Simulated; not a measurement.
# Cr: magnetic orders on spinors, part 2 of 2

Aim: compare arrangements of the moments in a cell of Cr on spinors, without spin-orbit coupling. Methods of the runs shown: PAW and LAPW. Its runs: parallel moments (PAW); parallel moments on spinors (PAW and LAPW); moments marked - in ++-- held at 45 degrees to the others (PAW).

DFT LDA; a database cell (COD). Earlier steps stand in the parts before.

## 5. Moments marked - in ++-- held at 45 degrees to the others, PAW

File input.yaml:

```yaml
crystal:
  lattice:
    - [0.0, 0.0, 4.41]
    - [2.714, 0.0, 0.0]
    - [0.0, 4.7007858918, 0.0]
  atoms:
    - { symbol: Cr, position: [0.25, 1.0, 0.3333333334], spin: 0.4, spin_axis: [0.0, 0.0, 1.0] }
    - { symbol: Cr, position: [0.25, 0.5, 0.8333333334], spin: 0.4, spin_axis: [0.0, 0.0, 1.0] }
    - { symbol: Cr, position: [0.75, 0.5, 0.1666666666], spin: 0.4, spin_axis: [0.70710678, 0.0, 0.70710678] }
    - { symbol: Cr, position: [0.75, 0.0, 0.6666666666], spin: 0.4, spin_axis: [0.70710678, 0.0, 0.70710678] }
magnetization:
  noncollinear: true
  spin_locking: { lock_directions: true }
kpoints:
  mp_grid: { grid: [6, 10, 6] }
scf:
  occupations: { method: fermi_dirac, width: 0.03 }
  max_iter: 150
  lower_state_search: "off"
hamiltonian:
  xc: lda
  pseudopotentials: { kind: paw }
output:
  eigenvalues: false
  write_density: true
  write_potential: true
  elf: true
  volumetric_format: npy
```

Launch:

```sh
dft run input.yaml --threads 2 --pin off --max-ram 6144MiB --backend cpu --events-out ev --progress --plain --runs-dir out
```

The log of the run:

```text
settings of this run that can trade accuracy for cost: output.eigenvalues: false. Do not mix this run's numbers with those of runs without the same settings; the input reference describes each key
Engine: dft
Pseudopotentials: kind: paw
Pseudopotential: Cr, paw, valence charge 14, recommended cutoff 420 eV (normal)
Functional definition: SPW92
  exchange = slater_x
  correlation = pw_c
Crystal: 4 atoms, lattice volume = 56.262 Å³
Basis set: ecut = 420 eV, 1097 PW (Γ)
Bands: 68, of which v1, the nominal top of the filled ones, is band 56 counted from 1 (55 counted from 0)
Symmetry: 16 space group operations + 16 with time reversal
Moments: of one size on atoms that these operations exchange, one fixing the others by the rotation that the starting moments gave each, and all in one plane where the starting moments lie in one or along one axis (crystal.symmetry.detect: false holds none)
k-points: 96 of 360
Non-local potential: Cr, projectors of the file, l = 0: 3, l = 1: 2, l = 2: 3, l = 3: 1
PAW form: soft (Blöchl's): semilocal exchange-correlation on the pseudo side does not see the compensation charge
PAW frozen core: Cr, regenerated for the run's functional, and the local potential with it (the file was generated under x = pbe(κ = 0.804, μ = 0.2195149727645171), c = pbe(β = 0.06672455060314922))
PAW one-centre angular grid: Cr, 590 points (default); XC on 64 Gauss nodes
Initial density: superposition of atomic densities (chi_scale 0.1, normalization cell)
Starting moments: Σ|m| = 1.6 μB on 4 of 4 sites
Initial wavefunctions: pseudopotential atomic-orbital guess
Functional: x = slater, c = lda
SCF iter   1: F=-13270.406955 eV  HF=-13296.569284 eV  |F-HF|=2.62e1  |Δ(HF+E_count)|=         —  Δρ=2.49e-1  dr2=3.08e1  dr2_m=1.79e-1  ethr=3.10e-3  |M|=8.77e-1 ∫|m|=9.48e-1 μB  |m|>n=0.0e0 m-floor=0.0e0 τ_xc=4.9e-19  β_m=0.30  ⟨swp⟩=5.1  Hψ=21410  notcnv=0
preconditioner: auto → Kerker (q_TF=auto, 2.726 Å⁻¹)  [metal: Δε(μ)=0.003 eV  Ē_g=3.558 eV  σ=0.030 eV  W_gap=0.03  n_scr=20 (ndim 8)  ℏωp=24.3 eV  f_vac=0.000  D(μ)=6.66/eV (n_scr^D=86)]
spin=Noncollinear: Kerker preconditioning applied to the charge; magnetization (m_x, m_y, m_z) channels mix plain (no charge-response kernel on spin).
SCF iter   2: F=-13285.272314 eV  HF=-13290.363846 eV  |F-HF|=5.09e0  |Δ(HF+E_count)|=    6.21e0  Δρ=1.09e-1  dr2=6.60e0  dr2_m=4.16e-2  ethr=3.10e-3  |M|=1.06e0 ∫|m|=1.15e0 μB  |m|>n=0.0e0 m-floor=0.0e0 τ_xc=7.3e-19  β_m=0.40  ⟨swp⟩=3.0  Hψ=14421  notcnv=0  defer=238
SCF iter   3: F=-13288.551493 eV  HF=-13288.752069 eV  |F-HF|=2.01e-1  |Δ(HF+E_count)|=    1.61e0  Δρ=2.83e-2  dr2=2.51e-1  dr2_m=1.68e-3  ethr=3.10e-3  |M|=1.15e0 ∫|m|=1.23e0 μB  |m|>n=0.0e0 m-floor=0.0e0 τ_xc=8.2e-19  β_m=0.67  ⟨swp⟩=3.7  Hψ=14823  notcnv=0  defer=195
SCF iter   4: F=-13288.622453 eV  HF=-13288.638515 eV  |F-HF|=1.61e-2  |Δ(HF+E_count)|=   1.14e-1  Δρ=5.51e-3  dr2=1.65e-2  dr2_m=4.33e-4  ethr=4.49e-4  |M|=1.10e0 ∫|m|=1.20e0 μB  |m|>n=0.0e0 m-floor=0.0e0 τ_xc=7.8e-19  β_m=0.84  ⟨swp⟩=2.6  Hψ=12943  notcnv=0  defer=146
SCF iter   5: F=-13288.621277 eV  HF=-13288.645201 eV  |F-HF|=2.39e-2  |Δ(HF+E_count)|=   6.69e-3  Δρ=8.02e-3  dr2=2.46e-2  dr2_m=2.89e-3  ethr=2.95e-5  |M|=1.17e0 ∫|m|=1.23e0 μB  |m|>n=0.0e0 m-floor=0.0e0 τ_xc=8.7e-19  β_m=0.84  ⟨swp⟩=3.1  Hψ=13385  notcnv=0  defer=145
SCF iter   6: F=-13288.641598 eV  HF=-13288.640228 eV  |F-HF|=1.37e-3  |Δ(HF+E_count)|=   4.97e-3  Δρ=6.68e-3  dr2=4.39e-4  dr2_m=7.79e-3  ethr=2.95e-5  |M|=1.06e0 ∫|m|=1.21e0 μB  |m|>n=0.0e0 m-floor=0.0e0 τ_xc=9.1e-19  β_m=0.56  ⟨swp⟩=4.3  Hψ=13397  notcnv=0  defer=145
SCF iter   7: F=-13288.637812 eV  HF=-13288.637790 eV  |F-HF|=2.16e-5  |Δ(HF+E_count)|=   2.44e-3  Δρ=3.33e-4  dr2=3.80e-5  dr2_m=1.63e-5  ethr=7.84e-7  |M|=1.12e0 ∫|m|=1.21e0 μB  |m|>n=0.0e0 m-floor=0.0e0 τ_xc=8.3e-19  β_m=0.64  ⟨swp⟩=3.8  Hψ=14718  notcnv=0  defer=131
SCF iter   8: F=-13288.637826 eV  HF=-13288.637822 eV  |F-HF|=3.55e-6  |Δ(HF+E_count)|=   3.20e-5  Δρ=1.37e-4  dr2=6.67e-6  dr2_m=6.79e-7  ethr=6.78e-8  |M|=1.12e0 ∫|m|=1.21e0 μB  |m|>n=0.0e0 m-floor=0.0e0 τ_xc=7.9e-19  β_m=0.82  ⟨swp⟩=2.0  Hψ=12003  notcnv=0  defer=131
SCF iter   9: F=-13288.637826 eV  HF=-13288.637826 eV  |F-HF|=9.23e-8  |Δ(HF+E_count)|=   3.71e-6  Δρ=4.10e-5  dr2=8.90e-8  dr2_m=2.77e-7  ethr=1.79e-10  |M|=1.12e0 ∫|m|=1.21e0 μB  |m|>n=0.0e0 m-floor=0.0e0 τ_xc=7.7e-19  β_m=0.91  ⟨swp⟩=1.2  Hψ=18743  notcnv=0
SCF iter  10: F=-13288.637827 eV  HF=-13288.637826 eV  |F-HF|=6.49e-8  |Δ(HF+E_count)|=   2.77e-7  Δρ=4.34e-5  dr2=4.25e-9  dr2_m=2.99e-7  ethr=1.59e-10  |M|=1.12e0 ∫|m|=1.20e0 μB  |m|>n=0.0e0 m-floor=0.0e0 τ_xc=8.0e-19  β_m=0.96  ⟨swp⟩=2.6  Hψ=12525  notcnv=0
SCF iter  11: F=-13288.637827 eV  HF=-13288.637826 eV  |F-HF|=6.16e-8  |Δ(HF+E_count)|=   1.09e-8  Δρ=4.34e-5  dr2=8.01e-9  dr2_m=3.07e-7  ethr=7.58e-12  |M|=1.12e0 ∫|m|=1.20e0 μB  |m|>n=0.0e0 m-floor=0.0e0 τ_xc=7.8e-19  β_m=0.96  ⟨swp⟩=3.1  Hψ=14615  notcnv=0
SCF iter  12: F=-13288.637827 eV  HF=-13288.637827 eV  |F-HF|=6.39e-8  |Δ(HF+E_count)|=   6.52e-8  Δρ=4.40e-5  dr2=7.51e-9  dr2_m=3.15e-7  ethr=7.58e-12  |M|=1.12e0 ∫|m|=1.20e0 μB  |m|>n=0.0e0 m-floor=0.0e0 τ_xc=8.0e-19  β_m=0.98  ⟨swp⟩=3.0  Hψ=14452  notcnv=0
SCF iter  13: F=-13288.637826 eV  HF=-13288.637826 eV  |F-HF|=5.91e-8  |Δ(HF+E_count)|=   2.66e-7  Δρ=4.16e-5  dr2=4.84e-9  dr2_m=2.82e-7  ethr=7.58e-12  |M|=1.12e0 ∫|m|=1.21e0 μB  |m|>n=0.0e0 m-floor=0.0e0 τ_xc=7.9e-19  β_m=0.37  ⟨swp⟩=4.0  Hψ=15896  notcnv=0
SCF iter  14: F=-13288.637826 eV  HF=-13288.637826 eV  |F-HF|=4.66e-8  |Δ(HF+E_count)|=   5.16e-7  Δρ=3.58e-5  dr2=7.76e-9  dr2_m=2.19e-7  ethr=7.58e-12  |M|=1.13e0 ∫|m|=1.22e0 μB  |m|>n=0.0e0 m-floor=0.0e0 τ_xc=8.3e-19  β_m=0.57  ⟨swp⟩=4.1  Hψ=19343  notcnv=0
SCF iter  15: F=-13288.637826 eV  HF=-13288.637826 eV  |F-HF|=2.87e-8  |Δ(HF+E_count)|=   1.80e-7  Δρ=2.83e-5  dr2=4.57e-9  dr2_m=1.25e-7  ethr=7.58e-12  |M|=1.15e0 ∫|m|=1.24e0 μB  |m|>n=0.0e0 m-floor=0.0e0 τ_xc=8.4e-19  β_m=0.40  ⟨swp⟩=4.6  Hψ=20397  notcnv=0
iter 16 did not close the SCF: its close was put off for a magnetic moment that had not settled (scf_convergence_deferred on its scf_iter line)
SCF iter  16: F=-13288.637825 eV  HF=-13288.637825 eV  |F-HF|=1.13e-8  |Δ(HF+E_count)|=   1.25e-7  Δρ=1.69e-5  dr2=4.71e-9  dr2_m=5.02e-8  ethr=7.58e-12  |M|=1.17e0 ∫|m|=1.26e0 μB  |m|>n=0.0e0 m-floor=0.0e0 τ_xc=9.1e-19  β_m=1.00  ⟨swp⟩=4.7  Hψ=20465  notcnv=0
iter 17 did not close the SCF: its close was put off for a magnetic moment that had not settled (scf_convergence_deferred on its scf_iter line)
SCF iter  17: F=-13288.637827 eV  HF=-13288.637827 eV  |F-HF|=7.09e-11  |Δ(HF+E_count)|=   1.20e-6  Δρ=8.44e-6  dr2=5.11e-9  dr2_m=1.08e-8  ethr=7.58e-12  |M|=1.20e0 ∫|m|=1.30e0 μB  |m|>n=0.0e0 m-floor=0.0e0 τ_xc=9.2e-19  β_m=1.00  ⟨swp⟩=1.0  Hψ=27119  notcnv=0
iter 18 did not close the SCF: its close was put off for a magnetic moment that had not settled (scf_convergence_deferred on its scf_iter line)
SCF iter  18: F=-13288.637827 eV  HF=-13288.637827 eV  |F-HF|=1.46e-11  |Δ(HF+E_count)|=   4.30e-8  Δρ=8.20e-6  dr2=4.65e-9  dr2_m=1.02e-8  ethr=7.58e-12  |M|=1.20e0 ∫|m|=1.30e0 μB  |m|>n=0.0e0 m-floor=0.0e0 τ_xc=9.4e-19  β_m=1.00  ⟨swp⟩=1.0  Hψ=21004  notcnv=0
iter 19 did not close the SCF: its close was put off for a magnetic moment that had not settled (scf_convergence_deferred on its scf_iter line)
SCF iter  19: F=-13288.637827 eV  HF=-13288.637827 eV  |F-HF|=9.51e-10  |Δ(HF+E_count)|=   1.28e-7  Δρ=9.94e-6  dr2=2.63e-9  dr2_m=1.50e-8  ethr=7.58e-12  |M|=1.20e0 ∫|m|=1.29e0 μB  |m|>n=0.0e0 m-floor=0.0e0 τ_xc=9.3e-19  β_m=0.48  ⟨swp⟩=1.0  Hψ=21432  notcnv=0
iter 20 did not close the SCF: its close was put off for a magnetic moment that had not settled (scf_convergence_deferred on its scf_iter line)
SCF iter  20: F=-13288.637827 eV  HF=-13288.637827 eV  |F-HF|=1.86e-9  |Δ(HF+E_count)|=   3.76e-7  Δρ=6.91e-6  dr2=6.28e-9  dr2_m=7.24e-9  ethr=4.69e-12  |M|=1.21e0 ∫|m|=1.30e0 μB  |m|>n=0.0e0 m-floor=0.0e0 τ_xc=9.6e-19  β_m=0.90  ⟨swp⟩=1.0  Hψ=22771  notcnv=0
iter 21 did not close the SCF: its close was put off for a magnetic moment that had not settled (scf_convergence_deferred on its scf_iter line)
SCF iter  21: F=-13288.637827 eV  HF=-13288.637827 eV  |F-HF|=2.05e-9  |Δ(HF+E_count)|=   3.33e-7  Δρ=6.03e-6  dr2=4.45e-9  dr2_m=5.59e-9  ethr=4.69e-12  |M|=1.22e0 ∫|m|=1.31e0 μB  |m|>n=0.0e0 m-floor=0.0e0 τ_xc=9.5e-19  β_m=0.95  ⟨swp⟩=1.0  Hψ=21878  notcnv=0
iter 22 did not close the SCF: its close was put off for a magnetic moment that had not settled (scf_convergence_deferred on its scf_iter line)
SCF iter  22: F=-13288.637827 eV  HF=-13288.637827 eV  |F-HF|=1.64e-9  |Δ(HF+E_count)|=   4.59e-9  Δρ=6.07e-6  dr2=4.02e-9  dr2_m=5.66e-9  ethr=4.69e-12  |M|=1.22e0 ∫|m|=1.31e0 μB  |m|>n=0.0e0 m-floor=0.0e0 τ_xc=9.7e-19  β_m=0.98  ⟨swp⟩=1.0  Hψ=14043  notcnv=0
iter 23 did not close the SCF: its close was put off for a magnetic moment that had not settled (scf_convergence_deferred on its scf_iter line)
SCF iter  23: F=-13288.637827 eV  HF=-13288.637827 eV  |F-HF|=5.46e-12  |Δ(HF+E_count)|=   3.06e-8  Δρ=6.43e-6  dr2=1.97e-9  dr2_m=6.62e-9  ethr=4.69e-12  |M|=1.21e0 ∫|m|=1.31e0 μB  |m|>n=0.0e0 m-floor=0.0e0 τ_xc=9.5e-19  β_m=0.28  ⟨swp⟩=1.0  Hψ=15647  notcnv=0
iter 24 did not close the SCF: its close was put off for a magnetic moment that had not settled (scf_convergence_deferred on its scf_iter line)
SCF iter  24: F=-13288.637827 eV  HF=-13288.637827 eV  |F-HF|=7.75e-10  |Δ(HF+E_count)|=   4.75e-8  Δρ=4.61e-6  dr2=8.33e-10  dr2_m=3.66e-9  ethr=3.52e-12  |M|=1.22e0 ∫|m|=1.31e0 μB  |m|>n=0.0e0 m-floor=0.0e0 τ_xc=9.4e-19  β_m=0.38  ⟨swp⟩=1.0  Hψ=21321  notcnv=0
iter 25 did not close the SCF: its close was put off for a magnetic moment that had not settled (scf_convergence_deferred on its scf_iter line)
SCF iter  25: F=-13288.637828 eV  HF=-13288.637828 eV  |F-HF|=4.93e-10  |Δ(HF+E_count)|=   2.96e-7  Δρ=3.72e-6  dr2=2.21e-10  dr2_m=2.26e-9  ethr=1.49e-12  |M|=1.22e0 ∫|m|=1.32e0 μB  |m|>n=0.0e0 m-floor=0.0e0 τ_xc=9.4e-19  β_m=0.49  ⟨swp⟩=1.0  Hψ=22670  notcnv=0
iter 26 did not close the SCF: its close was put off for a magnetic moment that had not settled (scf_convergence_deferred on its scf_iter line)
SCF iter  26: F=-13288.637828 eV  HF=-13288.637828 eV  |F-HF|=3.09e-10  |Δ(HF+E_count)|=   3.64e-7  Δρ=2.81e-6  dr2=4.95e-11  dr2_m=1.23e-9  ethr=1.00e-12  |M|=1.23e0 ∫|m|=1.32e0 μB  |m|>n=0.0e0 m-floor=0.0e0 τ_xc=9.8e-19  β_m=0.58  ⟨swp⟩=1.0  Hψ=23391  notcnv=0
SCF iter  27: F=-13288.637828 eV  HF=-13288.637828 eV  |F-HF|=8.00e-11  |Δ(HF+E_count)|=   4.66e-7  Δρ=1.56e-6  dr2=3.52e-11  dr2_m=3.88e-10  ethr=1.00e-12  |M|=1.24e0 ∫|m|=1.33e0 μB  |m|>n=0.0e0 m-floor=0.0e0 τ_xc=9.8e-19  ⟨swp⟩=1.0  Hψ=25770  notcnv=0
SCF 1 converged in 27 iterations: F = -13288.637828 eV  dr2 = 3.52e-11
SCF converged after 27 iterations
Stability not checked: this state was not tested for a lower state beside it, because a magnetisation constraint still acts at the end of the SCF (magnetization_constraint; see scf.lower_state_search)
Magnetization: |M| = 1.2353 μB,  M = (+0.4727, -0.0000, +1.1413) μB
Absolute magnetization: 1.3304 μB (∫|m|, with the PAW one-centre terms)
  site 0: m = (+0.0036, +0.0000, +0.3040) μB, |m| = 0.3041 μB  (R = 1.12 Å)
  site 1: m = (+0.0036, +0.0000, +0.3040) μB, |m| = 0.3041 μB  (R = 1.12 Å)
  site 2: m = (+0.2125, +0.0000, +0.2175) μB, |m| = 0.3041 μB  (R = 1.12 Å)
  site 3: m = (+0.2125, +0.0000, +0.2175) μB, |m| = 0.3041 μB  (R = 1.12 Å)
--- Magnetisation constraints (ε_frz = 1.0e-4 eV) ---
  site  kind           target                            achieved (μB)             |Δ|max (μB)  g (eV/μB)                     λ_eff  esc  ok   flags
  0     per_site_axis  ê (+0.000, +0.000, +1.000) ≥0.00  (+0.004, +0.000, +0.304)  3.56e-3      (+7.1e-3, +1.9e-37, +0.0e0)   1.000  0    yes
  1     per_site_axis  ê (+0.000, +0.000, +1.000) ≥0.00  (+0.004, +0.000, +0.304)  3.56e-3      (+7.1e-3, +1.9e-37, +0.0e0)   1.000  0    yes
  2     per_site_axis  ê (+0.707, +0.000, +0.707) ≥0.00  (+0.212, -0.000, +0.218)  2.52e-3      (-5.0e-3, -1.9e-37, +5.0e-3)  1.000  0    yes
  3     per_site_axis  ê (+0.707, +0.000, +0.707) ≥0.00  (+0.212, -0.000, +0.218)  2.52e-3      (-5.0e-3, -1.9e-37, +5.0e-3)  1.000  0    yes
Free energy (F): -13288.637828 eV
Harris-Foulkes:  -13288.637828 eV  (|F-HF|=8.00e-11)
Internal energy: -13288.605726 eV  (E = F + TS)
E sigma→0 (E₀):  -13288.621777 eV
Entropy (-TS):   -0.032103 eV (-8.026 meV/atom)
Fermi energy:    14.867378 eV
--- Per-component energies (eV) ---
  E_band       = -792.999663
  E_kinetic    = 1357.759114
  E_local      = -5410.126447  (includes V_loc(G=0)·N_el)
  E_nonlocal   = 331.567735
  E_hartree    = 2293.289978
  E_xc         = -548.214940
  E_vxc        = -702.962626  (∫ρ·V_xc dr)
  E_paw        = -4560.699189  (= ΣΔE_a)
  E_vpaw       = -955.818854  (= ΣTr[D̂ρ^β])
  E_aug_tail   = 0.001454  (compensation charges beyond the density's cutoff)
  E_constr_dc  = 0.000101  (∫m·b dr)
  E_ewald      = -6753.643929
  E_core_change = 1.460499  (= ΣΔE_core)
  E_smearing   = -0.032103  (= −TS)
  E_closure    = -0.000000  (closes the sum)
  E_penalty    = 0.000051  (constraint; not in F)
  Σ components = -13288.637828   (vs F -13288.637828, Δ=0.00e0)
settings of this run that can trade accuracy for cost: output.eigenvalues: false. Do not mix this run's numbers with those of runs without the same settings; the input reference describes each key
```

Wall time 3.1 min (2 threads of Arm Neoverse V1, shared host); peak memory 0.78 GiB.

In short: total moment 1.24 μB; moments (x, y, z) Cr1 (0.00, 0.00, 0.30), Cr2 (0.00, 0.00, 0.30), Cr3 (0.21, 0.00, 0.22), Cr4 (0.21, 0.00, 0.22) μB.

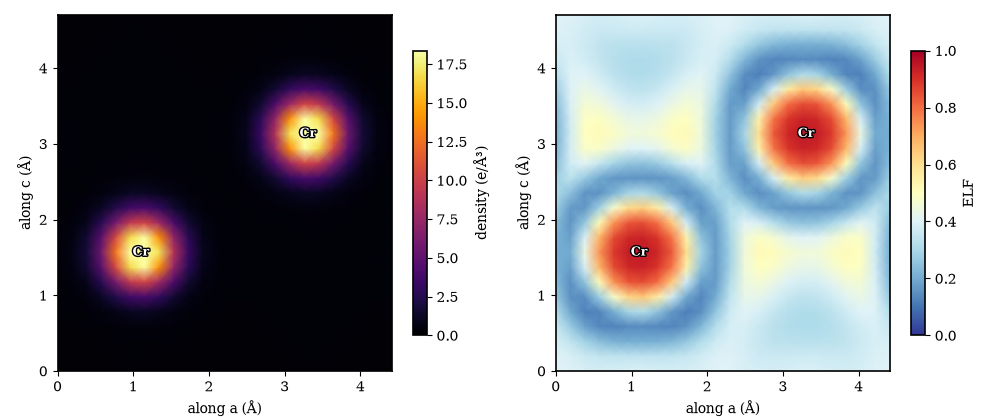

Density (left) and ELF (right) in a lattice plane of the grid's cell (edges 4.41 and 4.70 Å, at 0.000 of the third edge), which holds Cr. Only atoms in the plane are labelled; the density scale stops at 18.38 e/Å³. Both are smooth fields of the valence electrons: close to the nuclei they are not physical.

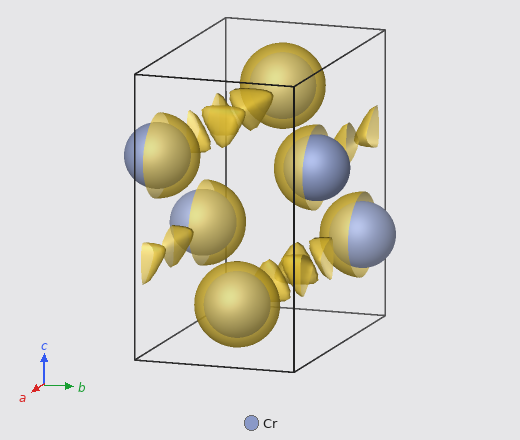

Surface of ELF = 0.46, drawn in one cell.

Outside the cores ELF peaks at 0.52 between the atoms, 1.6 Å from Cr.

## 6. Side by side

The reference is each method's run with parallel moments; energies are per magnetic atom (4 in the cell).

| run | method | energy from the method's reference (meV/magnetic atom) | total moment (μB) | largest site moment (μB) | cycles | time |
| --- | --- | --- | --- | --- | --- | --- |
| parallel moments on spinors | LAPW | 0.0 | 1.89 | 0.45 | 29 | 22 min |
| parallel moments on spinors | PAW | 0.0 | 1.90 | 0.44 | 25 | 5.2 min |
| moments marked - in ++-- held at 45 degrees to the others | PAW | 0.7 | 1.24 | 0.30 | 27 | 3.1 min |

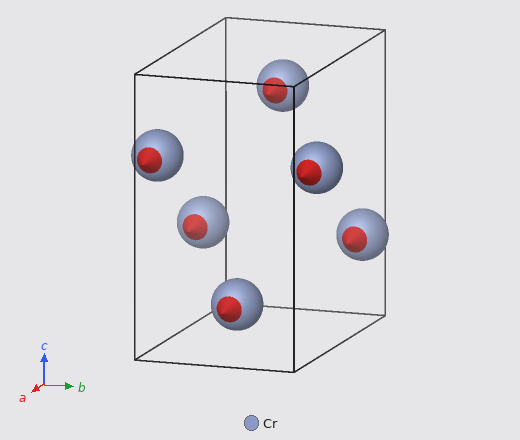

The moments that the run «parallel moments on spinors» ended with, as arrows in the typed cell.

## 7. Summary of results

This closing draws on all 2 parts.

| quantity | value |
| --- | --- |
| lowest (PAW) | parallel moments on spinors, 0.0 meV a magnetic atom from the reference |

**Reading.** By PAW the lowest run is «parallel moments on spinors», 0.7 meV a magnetic atom under «moments marked - in ++-- held at 45 degrees to the others», too close to call. A run can end in another pattern than it began with. Only this cell's orders were tried, so longer waves of spin are out of reach. Other magnetic orders may lie lower; this is the state that the run reached. The k mesh (6×10×6) wasn't tested for convergence.
